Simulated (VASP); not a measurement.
# Bands of CuI along high-symmetry lines, by element

Marshite (CuI), cubic, space group F4̄3m (No. 216), with a = 6.063 Å. Computed with PBE in VASP (a plane-wave cutoff of 350 eV and 6 × 6 × 6 k-points). The size of the dots shows how much of each state lies on each element, as shares of the weight projected on atoms.

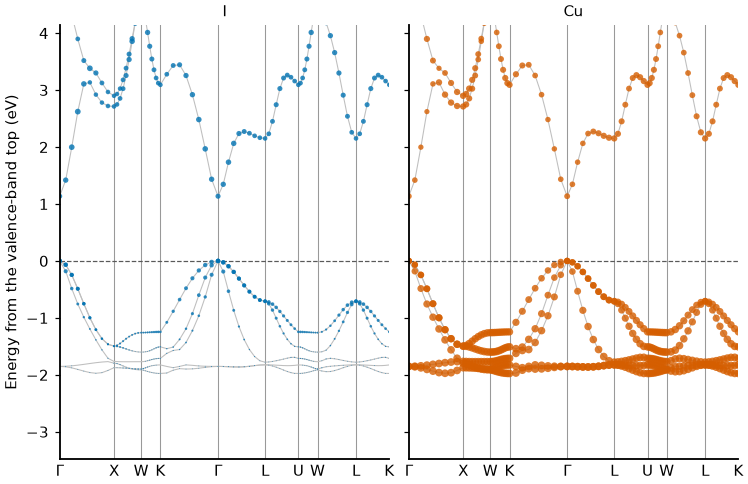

At the valence-band top, at Γ, 67 % of the weight lies on Cu and 33 % on I. At the conduction-band bottom, at Γ, 57 % of the weight lies on Cu and 43 % on I. Both band edges lie at Γ on this path. The gap is 1.14 eV and direct on this path, to within 0.01 eV. PBE as a rule gives too small a gap, so the measured one is probably larger. The run leaves out spin–orbit coupling, which for I splits and shifts bands noticeably.

Cost of the run (VASP, SCF and bands, PBE, CuI, 2 atoms, k-mesh 6×6×6, cutoff 350 eV): 7 s of wall time on 4 MPI ranks of Intel Xeon 6975P-C (Granite Rapids), shared host.
